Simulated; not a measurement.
# Structural relaxation of a frame of liquid 80GeO2-20CaO (mol %) from 3000 K (98 atoms)

How does a frame of liquid 80GeO2-20CaO (mol %) from 3000 K (98 atoms) relax, and what do bonds, charges and levels look like afterwards?

Method: Kohn-Sham DFT, RPBE, PAW (set soft_2), plane waves.

## (1) The structure

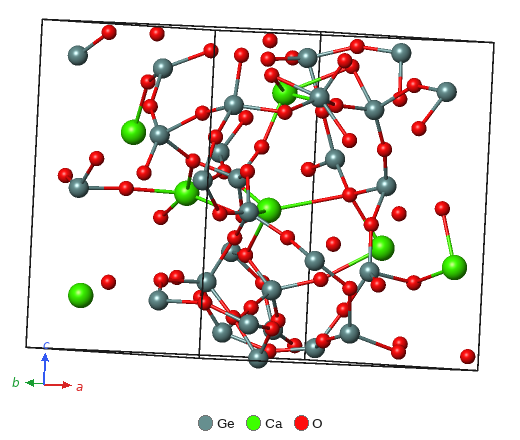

The starting structure, seen slightly off an axis (germanium teal, calcium green, oxygen red). Bonds to atoms that aren't drawn are left out. Some periodic images of atoms are drawn too.

The cell holds 98 atoms: 28 Ge, 7 Ca and 63 O. Its edges and angles: a = 11.460 Å, b = 11.460 Å, c = 11.460 Å, α = 90.0°, β = 90.0°, γ = 90.0°. 98 atoms (28 Ge, 7 Ca, 63 O) placed at random at 3.67 g/cm³, melted at 4000 K for 10 ps at fixed volume with the Morse and Coulomb pair potential with partial charges (Pedone, Malavasi, Menziani, Cormack and Segre, J. Phys. Chem. B 110, 11780 (2006)). Snapshot at the end of a hold of 10 ps at 3000 K and fixed volume.

Before any run, some limits are plain. The network of bonds at the start is that of the classical potential that made the cell. The Brillouin zone is sampled at Γ only, in a cell whose shortest periodic width is 11 Å.

## (2) Single point at the start

The forces at the start show how far the geometry lies from a minimum of this functional.

Contents of input.yaml:

```yaml
crystal:
  lattice:
    - [11.4603, 0.0, 0.0]
    - [0.0, 11.4603, 0.0]
    - [0.0, 0.0, 11.4603]
  atoms:
    - { symbol: Ge, position: [0.04903, 0.10832, 0.54073] }
    - { symbol: Ge, position: [0.59179, 0.09086, 0.09471] }
    - { symbol: Ge, position: [0.84837, 0.01428, 0.84344] }
    - { symbol: Ge, position: [0.7092, 0.98647, 0.31785] }
    - { symbol: Ge, position: [0.79113, 0.73387, 0.92058] }
    - { symbol: Ge, position: [0.87614, 0.6832, 0.61689] }
    - { symbol: Ge, position: [0.38408, 0.44425, 0.54736] }
    - { symbol: Ge, position: [0.29491, 0.22975, 0.44934] }
    - { symbol: Ge, position: [0.64144, 0.97218, 0.61845] }
    - { symbol: Ge, position: [0.44882, 0.59557, 0.07535] }
    - { symbol: Ge, position: [0.76309, 0.28946, 0.77602] }
    - { symbol: Ge, position: [0.50293, 0.18934, 0.80756] }
    - { symbol: Ge, position: [0.37645, 0.2642, 0.00504] }
    - { symbol: Ge, position: [0.99264, 0.51934, 0.95028] }
    - { symbol: Ge, position: [0.04988, 0.3294, 0.1673] }
    - { symbol: Ge, position: [0.24952, 0.69283, 0.87007] }
    - { symbol: Ge, position: [0.29686, 0.45599, 0.22805] }
    - { symbol: Ge, position: [0.69361, 0.7167, 0.20957] }
    - { symbol: Ge, position: [0.83999, 0.93269, 0.08714] }
    - { symbol: Ge, position: [0.39971, 0.0045, 0.31186] }
    - { symbol: Ge, position: [0.89654, 0.41231, 0.54474] }
    - { symbol: Ge, position: [0.13129, 0.50162, 0.66837] }
    - { symbol: Ge, position: [0.7742, 0.28791, 0.28295] }
    - { symbol: Ge, position: [0.22256, 0.08133, 0.10908] }
    - { symbol: Ge, position: [0.08977, 0.92934, 0.89529] }
    - { symbol: Ge, position: [0.23095, 0.24351, 0.77251] }
    - { symbol: Ge, position: [0.04554, 0.81485, 0.49418] }
    - { symbol: Ge, position: [0.65165, 0.38306, 0.04275] }
    - { symbol: Ca, position: [0.37166, 0.71614, 0.49324] }
    - { symbol: Ca, position: [0.31906, 0.9553, 0.66902] }
    - { symbol: Ca, position: [0.96454, 0.5293, 0.35414] }
    - { symbol: Ca, position: [0.56792, 0.49517, 0.81389] }
    - { symbol: Ca, position: [0.00862, 0.71318, 0.16802] }
    - { symbol: Ca, position: [0.94588, 0.07631, 0.30978] }
    - { symbol: Ca, position: [0.63213, 0.65801, 0.45293] }
    - { symbol: O, position: [0.62026, 0.28171, 0.78501] }
    - { symbol: O, position: [0.77315, 0.79948, 0.117] }
    - { symbol: O, position: [0.64701, 0.72929, 0.91197] }
    - { symbol: O, position: [0.344, 0.36805, 0.12509] }
    - { symbol: O, position: [0.59054, 0.23979, 0.06736] }
    - { symbol: O, position: [0.7474, 0.05545, 0.04548] }
    - { symbol: O, position: [0.23379, 0.21791, 0.92534] }
    - { symbol: O, position: [0.73701, 0.36459, 0.16259] }
    - { symbol: O, position: [0.45952, 0.52748, 0.43327] }
    - { symbol: O, position: [0.93268, 0.14195, 0.48623] }
    - { symbol: O, position: [0.71639, 0.14142, 0.24565] }
    - { symbol: O, position: [0.83154, 0.88446, 0.91775] }
    - { symbol: O, position: [0.74218, 0.39674, 0.90407] }
    - { symbol: O, position: [0.93233, 0.2848, 0.25583] }
    - { symbol: O, position: [0.35043, 0.5726, 0.1795] }
    - { symbol: O, position: [0.12001, 0.80425, 0.97123] }
    - { symbol: O, position: [0.85248, 0.55009, 0.51193] }
    - { symbol: O, position: [0.87152, 0.82663, 0.58099] }
    - { symbol: O, position: [0.83532, 0.33527, 0.65659] }
    - { symbol: O, position: [0.12234, 0.43795, 0.22834] }
    - { symbol: O, position: [0.97745, 0.41817, 0.06623] }
    - { symbol: O, position: [0.54548, 0.07309, 0.68194] }
    - { symbol: O, position: [0.81673, 0.63548, 0.24978] }
    - { symbol: O, position: [0.38183, 0.13893, 0.3774] }
    - { symbol: O, position: [0.99041, 0.97742, 0.79776] }
    - { symbol: O, position: [0.128, 0.18841, 0.1675] }
    - { symbol: O, position: [0.96196, 0.00024, 0.04135] }
    - { symbol: O, position: [0.28996, 0.83944, 0.82524] }
    - { symbol: O, position: [0.2025, 0.37591, 0.74237] }
    - { symbol: O, position: [0.05891, 0.46435, 0.55193] }
    - { symbol: O, position: [0.33384, 0.36611, 0.3677] }
    - { symbol: O, position: [0.38721, 0.64265, 0.93085] }
    - { symbol: O, position: [0.82456, 0.68535, 0.76158] }
    - { symbol: O, position: [0.70215, 0.01856, 0.46638] }
    - { symbol: O, position: [0.53735, 0.1096, 0.92365] }
    - { symbol: O, position: [0.33184, 0.30861, 0.57168] }
    - { symbol: O, position: [0.80381, 0.33933, 0.42623] }
    - { symbol: O, position: [0.35213, 0.15377, 0.09811] }
    - { symbol: O, position: [0.58487, 0.6552, 0.1546] }
    - { symbol: O, position: [0.02398, 0.68544, 0.58697] }
    - { symbol: O, position: [0.3548, 0.14634, 0.75851] }
    - { symbol: O, position: [0.1656, 0.18799, 0.44062] }
    - { symbol: O, position: [0.12783, 0.17386, 0.6733] }
    [... 14 atom lines left out ...]
    - { symbol: O, position: [0.55009, 0.48262, 0.02648] }
    - { symbol: O, position: [0.14074, 0.56069, 0.97586] }
    - { symbol: O, position: [0.74798, 0.00231, 0.72826] }
    - { symbol: O, position: [0.82381, 0.1634, 0.85736] }
    - { symbol: O, position: [0.98438, 0.84245, 0.35671] }
    - { symbol: O, position: [0.57355, 0.8314, 0.56238] }
kpoints:
  mp_grid: { grid: [1, 1, 1] }
hamiltonian:
  xc: rpbe
scf:
  occupations: { method: fixed }
output:
  forces: true
  stress: true
  populations: true
  dos:
    method: { smearing: { sigma: 0.15 } }
    de: 0.1
    projected: { site_lists: { Ca: [Ca], Ge: [Ge], O: [O] } }
  eigenvalues: true
```

On the command line:

```
$ dft run input.yaml --threads 4 --pin off --max-ram 8192MiB --backend cpu --events-out ev --progress --plain --runs-dir out
```

Numbers of over 12 decimals in the logs are rounded to 6 here.

The log of the run:

```text
Engine: dft, aarch64-unknown-linux-gnu
Pseudopotentials: kind: paw
Pseudopotential: Ge, paw, valence charge 14, recommended cutoff 420 eV (normal), Ge.paw
Pseudopotential: Ca, paw, valence charge 10, recommended cutoff 420 eV (normal), Ca.paw
Pseudopotential: O, paw, valence charge 6, recommended cutoff 420 eV (normal), O.paw
Functional definition: RPBE
  parameter kappa = 0.804
  parameter beta = 0.066725
  exchange = rpbe_x(kappa = kappa, mu = beta*pi^2/3)
  correlation = pbe_c(beta = beta)
Crystal: 98 atoms, lattice volume = 1505.178 Å³
Basis set: ecut = 420 eV, 29423 PW (Γ), exchange–correlation on 160×160×160 points (8 copies of the dense FFT grid, shifted against one another)
Bands: 518, of which v1, the nominal top of the filled ones, is band 420 counted from 1 (419 counted from 0)
Symmetry: 1 space group operations
Space group: P1 (ITA 1), of the structure as read, at distance tolerance 1.1e-4 Å
k-points: 1
Non-local potential: Ge, projectors of the file, l = 0: 2, l = 1: 2, l = 2: 3, l = 3: 1
Non-local potential: Ca, projectors of the file, l = 0: 3, l = 1: 2, l = 2: 2
Non-local potential: O, projectors of the file, l = 0: 2, l = 1: 2, l = 2: 1
PAW form: soft (Blöchl's): semilocal exchange-correlation on the pseudo side does not see the compensation charge
PAW frozen core: Ge, regenerated for the run's functional, and the local potential with it (the file was generated under x = pbe(κ = 0.804, μ = 0.219515), c = pbe(β = 0.066725))
PAW frozen core: Ca, regenerated for the run's functional, and the local potential with it (the file was generated under x = pbe(κ = 0.804, μ = 0.219515), c = pbe(β = 0.066725))
PAW frozen core: O, regenerated for the run's functional, and the local potential with it (the file was generated under x = pbe(κ = 0.804, μ = 0.219515), c = pbe(β = 0.066725))
PAW one-centre angular grid: Ge, 590 points (default); XC on 64 Gauss nodes
PAW one-centre angular grid: Ca, 110 points (default); XC on 64 Gauss nodes
PAW one-centre angular grid: O, 110 points (default); XC on 64 Gauss nodes
Initial density: superposition of atomic densities (neutral atoms: chi_scale 0, normalization atom), corrected by the library's trained network
Initial wavefunctions: pseudopotential atomic-orbital guess
Functional: x = rpbe, c = pbe(β = 0.066725)
SCF iter   1: F=—  HF=-168996.179285 eV  |F-HF|=—  |Δ(HF+E_count)|=         —  Δρ=8.30e-3  dr2=1.65e0  ethr=1.77e-3  ⟨swp⟩=5.0  Hψ=1726  notcnv=0  defer=93
preconditioner: auto → Resta (q_TF=auto, 2.476 Å⁻¹)  ε∞=3.0  [insulator: Δε(μ)=0.104 eV  Ē_g=19.375 eV  n_scr=388 (ndim 8)  ℏωp=27.5 eV  f_vac=0.220  ε∞_Penn≈3.0]
SCF iter   2: F=—  HF=-168996.550580 eV  |F-HF|=—  |Δ(HF+E_count)|=   3.71e-1  Δρ=2.07e-2  dr2=1.00e1  ethr=1.96e-4  ⟨swp⟩=3.0  Hψ=791  notcnv=0  defer=96  recentre
SCF iter   3: F=—  HF=-168996.082695 eV  |F-HF|=—  |Δ(HF+E_count)|=   4.68e-1  Δρ=6.91e-3  dr2=1.09e0  ethr=1.96e-4  ⟨swp⟩=2.0  Hψ=624  notcnv=0  defer=96
SCF iter   4: F=—  HF=-168995.999133 eV  |F-HF|=—  |Δ(HF+E_count)|=   8.36e-2  Δρ=5.11e-3  dr2=4.93e-1  ethr=1.29e-4  ⟨swp⟩=2.0  Hψ=598  notcnv=0  defer=96
SCF iter   5: F=—  HF=-168996.044271 eV  |F-HF|=—  |Δ(HF+E_count)|=   4.51e-2  Δρ=9.91e-3  dr2=2.24e0  ethr=5.87e-5  ⟨swp⟩=2.0  Hψ=634  notcnv=0  defer=96  recentre
SCF iter   6: F=—  HF=-168996.036469 eV  |F-HF|=—  |Δ(HF+E_count)|=   7.80e-3  Δρ=1.17e-2  dr2=3.36e0  ethr=5.87e-5  ⟨swp⟩=2.0  Hψ=624  notcnv=0  defer=96
SCF iter   7: F=—  HF=-168995.986076 eV  |F-HF|=—  |Δ(HF+E_count)|=   5.04e-2  Δρ=3.70e-3  dr2=3.38e-1  ethr=5.87e-5  ⟨swp⟩=2.0  Hψ=615  notcnv=0  defer=94
SCF iter   8: F=—  HF=-168995.967152 eV  |F-HF|=—  |Δ(HF+E_count)|=   1.89e-2  Δρ=3.53e-3  dr2=2.95e-1  ethr=4.03e-5  ⟨swp⟩=2.0  Hψ=452  notcnv=0  defer=96
SCF iter   9: F=—  HF=-168996.001452 eV  |F-HF|=—  |Δ(HF+E_count)|=   3.43e-2  Δρ=1.73e-2  dr2=7.24e0  ethr=3.52e-5  ⟨swp⟩=2.0  Hψ=616  notcnv=0  defer=96  recentre
SCF iter  10: F=—  HF=-168995.964403 eV  |F-HF|=—  |Δ(HF+E_count)|=   3.70e-2  Δρ=2.50e-3  dr2=1.44e-1  ethr=3.52e-5  ⟨swp⟩=2.0  Hψ=597  notcnv=0  defer=94
[...]
SCF iter  14: F=—  HF=-168995.958026 eV  |F-HF|=—  |Δ(HF+E_count)|=   5.93e-4  Δρ=4.05e-4  dr2=3.57e-3  ethr=2.13e-6  ⟨swp⟩=2.0  Hψ=431  notcnv=0  defer=94
SCF iter  15: F=—  HF=-168995.958052 eV  |F-HF|=—  |Δ(HF+E_count)|=   2.63e-5  Δρ=2.16e-4  dr2=1.03e-3  ethr=4.25e-7  ⟨swp⟩=2.0  Hψ=615  notcnv=0  defer=94
SCF iter  16: F=—  HF=-168995.957995 eV  |F-HF|=—  |Δ(HF+E_count)|=   5.71e-5  Δρ=1.54e-4  dr2=5.49e-4  ethr=1.22e-7  ⟨swp⟩=2.0  Hψ=455  notcnv=0  defer=94
SCF iter  17: F=—  HF=-168995.957963 eV  |F-HF|=—  |Δ(HF+E_count)|=   3.22e-5  Δρ=9.92e-5  dr2=2.30e-4  ethr=6.53e-8  ⟨swp⟩=2.0  Hψ=431  notcnv=0  defer=94
SCF iter  18: F=—  HF=-168995.957961 eV  |F-HF|=—  |Δ(HF+E_count)|=   1.93e-6  Δρ=5.12e-5  dr2=6.37e-5  ethr=2.74e-8  ⟨swp⟩=1.0  Hψ=424  notcnv=0  defer=94
SCF iter  19: F=—  HF=-168995.957798 eV  |F-HF|=—  |Δ(HF+E_count)|=   1.63e-4  Δρ=2.42e-5  dr2=1.33e-5  ethr=7.59e-9  ⟨swp⟩=2.0  Hψ=837  notcnv=0  defer=94
SCF iter  20: F=—  HF=-168995.957798 eV  |F-HF|=—  |Δ(HF+E_count)|=   3.18e-8  Δρ=7.55e-6  dr2=9.66e-7  ethr=1.58e-9  ⟨swp⟩=2.0  Hψ=442  notcnv=0  defer=94
SCF iter  21: F=—  HF=-168995.957798 eV  |F-HF|=—  |Δ(HF+E_count)|=   3.43e-7  Δρ=3.80e-6  dr2=2.57e-7  ethr=1.15e-10  ⟨swp⟩=2.0  Hψ=615  notcnv=0  defer=94
SCF iter  22: F=—  HF=-168995.957798 eV  |F-HF|=—  |Δ(HF+E_count)|=   1.29e-7  Δρ=3.92e-6  dr2=3.23e-7  ethr=3.06e-11  ⟨swp⟩=2.0  Hψ=615  notcnv=0  defer=94
SCF iter  23: F=-168995.957798 eV  HF=-168995.957798 eV  |F-HF|=3.22e-8  |Δ(HF+E_count)|=   2.83e-8  Δρ=1.88e-6  dr2=6.82e-8  ethr=1.19e-11  ⟨swp⟩=15.0  Hψ=2540  notcnv=0
SCF 1 converged in 23 iterations: F = -168995.957798 eV  dr2 = 6.82e-8
  greatest PAW one-centre occupation: 0.999 electrons in one spin orbital (limit 2), on the Ge atom at site 18 (counted from 0), in its partial waves of l = 2
SCF converged after 23 iterations
Free energy (F): -168995.957798 eV
Harris-Foulkes:  -168995.957798 eV  (|F-HF|=3.22e-8)
Internal energy: -168995.957798 eV  (E = F + TS)
E sigma→0 (E₀):  -168995.957798 eV
Fermi energy:    5.136417 eV
--- Per-component energies (eV) ---
  E_band       = -7930.085720
  E_kinetic    = 16155.090161
  E_local      = -126496.134494  (includes V_loc(G=0)·N_el)
  E_nonlocal   = 15316.634692
  E_hartree    = 53825.011462
  E_xc         = -7721.184167
  E_vxc        = -8906.604493  (∫ρ·V_xc dr)
  E_paw        = -72961.041260  (= ΣΔE_a)
  E_vpaw       = -11649.254389  (= ΣTr[D̂ρ^β])
  E_aug_tail   = 0.163106  (compensation charges beyond the density's cutoff)
  E_ewald      = -47107.728445
  E_core_change = -6.768853  (= ΣΔE_core)
  E_smearing   = -0.000000  (= −TS)
  E_closure    = -0.000000  (closes the sum)
  Σ components = -168995.957798   (vs F -168995.957798, Δ=0.00e0)
--- Forces (eV/Å), atoms counted from 1 ---
  atom   1  Ge     9.70906061     3.03512976     6.25992601
  atom   2  Ge     1.56201649    -0.30940666    -2.45170706
  atom   3  Ge    -1.62208248     1.54741066    -2.02590425
  atom   4  Ge    -6.46048302    -1.04121652     4.12867501
  atom   5  Ge     0.06789435    -1.88612285    -2.84557132
  atom   6  Ge    -0.29322738     0.75610310     3.21683551
  atom   7  Ge     1.66709045     1.80049112    -3.08713054
  atom   8  Ge     3.97876171     4.14029574    -0.44619999
  atom   9  Ge    -0.00681933    -2.00674287    -1.02154882
  atom  10  Ge     3.71605356     1.52338703    -3.51788849
  atom  11  Ge     3.84443955    -1.66207085     4.53044664
  atom  12  Ge    -2.48881231    -1.54118119    -3.10955055
  atom  13  Ge    -2.54687906     2.12053632    -2.13538975
  atom  14  Ge     3.05834730    -2.34932605    -3.40853581
[...]
atom  97  O      0.36645319    -1.13364299    -1.77687190
  atom  98  O      0.60518723     0.47586325     1.32742588
  max |Σ_I F_I| component: 3.45e-5 eV/Å
--- Stress (GPa, compression-positive) ---
        9.531907       0.117888      -0.520624
        0.117888      10.500960      -0.843957
       -0.520624      -0.843956       6.583979
  P = ⅓ Tr σ = 8.8723 GPa (88.723 kbar)
--- Band table (eV) ---
  k-point 0: bands = ["-37.0165", "-36.8610", "-36.0834", "-35.5255", [... 502 levels ...], "12.2567", "12.3160", "12.3862", "12.4578", "12.5035", "12.5561", "12.5915", "12.6657", "12.6949", "12.7652", "12.8463", "12.8781"]
--- Löwdin populations: 98 sites ---
  site symbol       q [e]
     0     Ge     12.4769
     1     Ge     12.5957
     2     Ge     12.3539
[...]
97      O      6.9552
  spilling = 0.006655 (of n_electrons = 840.000000)
```

It took 54 s on 4 threads of Arm Neoverse V1, shared host; peak memory 2.3 GiB.

Read from the output:

* free energy: -168995.9578 eV
* free energy per atom: -1724.4485 eV/atom
* SCF cycles: 23
* pressure: 8.872 GPa
* r.m.s. force component: 2.481 eV/Å
* longest force: 11.94 eV/Å
* Fermi energy: 5.136 eV
* gap (highest filled to lowest empty level): 0.032 eV
* spilling of the projection: 0.006655

The r.m.s. force component of 2.5 eV/Å and the pressure of 8.9 GPa set the starting point.

Length of the force by element:

```
element  coordination  atoms  mean length of the force (eV/Å)  spread  least  most
     Ca           all      7                             1.35   0.726  0.751  2.87
     Ge           all     28                             4.86    2.37   1.80  11.9
      O           all     63                             3.33    2.10  0.453  9.67
```

(Continued in part 2 of 3.)

[Logs are printed without paths, hosts, clocks, repeated set-up lines and the standing remarks that a program may print on its own settings, such as how far it seeks lower states.]

[Hosts, paths, dates, database ids (printed as entryN), source tags and the programs' standing remarks are cut or masked in the printed files.]
